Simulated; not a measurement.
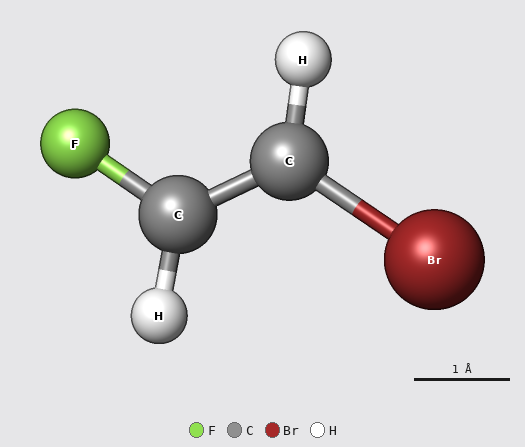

Figure 1. The structure (ball-and-stick view, seen at an oblique angle). Bond lengths as drawn: Br–C 1.87 Å, C–C 1.32 Å, C–F 1.33 Å and C–H 1.08 Å.

Single-point calculation of C₂H₂BrF

- system: C₂H₂BrF, SMILES FC=CBr
- method: RKS LC-wPBE/def2-TZVPP

The geometry comes from this level: PBE0-D4/def2-TZVP.

## Output
```
Functional definition: LC-wPBE
  name "LC-wPBE"
  cite "Vydrov & Scuseria, J. Chem. Phys. 125, 234109 (2006) doi:10.1063/1.2409292"
  cite "Heyd & Scuseria, J. Chem. Phys. 120, 7274 (2004) doi:10.1063/1.1668634"
  cite "Ernzerhof & Perdew, J. Chem. Phys. 109, 3313 (1998) doi:10.1063/1.476928"
  cite "Perdew, Burke & Ernzerhof, Phys. Rev. Lett. 77, 3865 (1996) doi:10.1103/PhysRevLett.77.3865"
  parent pbe
  parameter omega = 0.4/bohr
  exchange = pbe_x_sr(omega) + exact_x_lr(omega)
  correlation = pbe_c
1010 factors; their error is unknown
268 factors; integrals over basis functions are off by at most 9.1e-5 eV
mean field evaluation 1: about -74856.7190 eV, gradient 2.8e1 eV
mean field evaluation 2: about -74857.5340 eV, gradient 2.1e1 eV
mean field evaluation 4: about -74858.1250 eV, gradient 1.3e0 eV
mean field evaluation 8: about -74858.1340 eV, gradient 4.7e-2 eV
mean field evaluation 16: about -74858.0971 eV, gradient 7.2e-5 eV
mean field -74858.09705653 eV, -2750.9843261870 hartree, gradient 7.2e-5 eV, S^2 0.000000; 0 other end points of the search recorded, 0 dependent functions left out
reference -74858.09705654 eV, -2750.9843261872 hartree; 29, 29 occupied and 140, 140 virtual orbitals, 1010 factors
Total energy: -74858.09705654 eV, -2750.9843261872 hartree
```

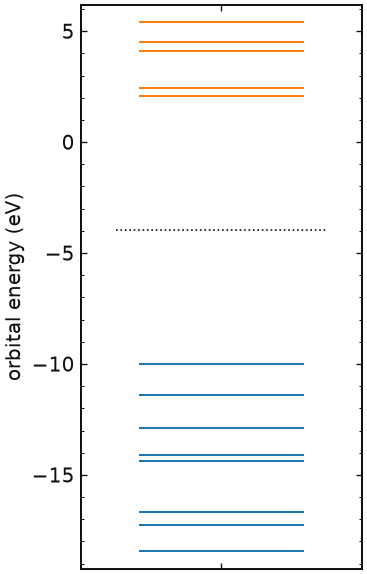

Figure 2. Orbital energies near the frontier; the dotted line parts filled from empty levels, and levels within 0.02 eV of each other stand side by side. Highest filled −10.01 eV, lowest empty 2.08 eV, 12.09 eV apart.

The run was set up as follows.

## The input
```yaml
crystal:
  periodic: [false, false, false]
  atoms:
    - {symbol: F, position_ang: [-0.316264, 1.798056, 0.111506]}
    - {symbol: C, position_ang: [0.067703, 0.604913, -0.343120]}
    - {symbol: C, position_ang: [-0.101783, -0.481131, 0.386230]}
    - {symbol: Br, position_ang: [0.432167, -2.160689, -0.239471]}
    - {symbol: H, position_ang: [0.510733, 0.641034, -1.330782]}
    - {symbol: H, position_ang: [-0.550354, -0.466082, 1.369438]}
basis:
  gaussian: {orbitals: def2-TZVPP}
hamiltonian: {xc: {name: LC-wPBE}}
output: {orbitals: {seedname: orbitals}}
```

Command:
```bash
dft run in.yaml --threads 2 --pin off --events-out ev --progress --plain --max-ram 4352MiB
```

## Summary

| quantity | value |
| --- | --- |
| outcome | converged |
| total energy | −74858.0971 eV |
| SCF solution under orbital rotations | stable |
| HOMO | −10.01 eV |
| LUMO | 2.08 eV |
| hardware | 2 threads of Arm Neoverse V1, 23 GiB of memory available, shared host |
| wall time | 2.6 s (CPU time 4.8 s) |
| peak memory | 0.23 GiB |
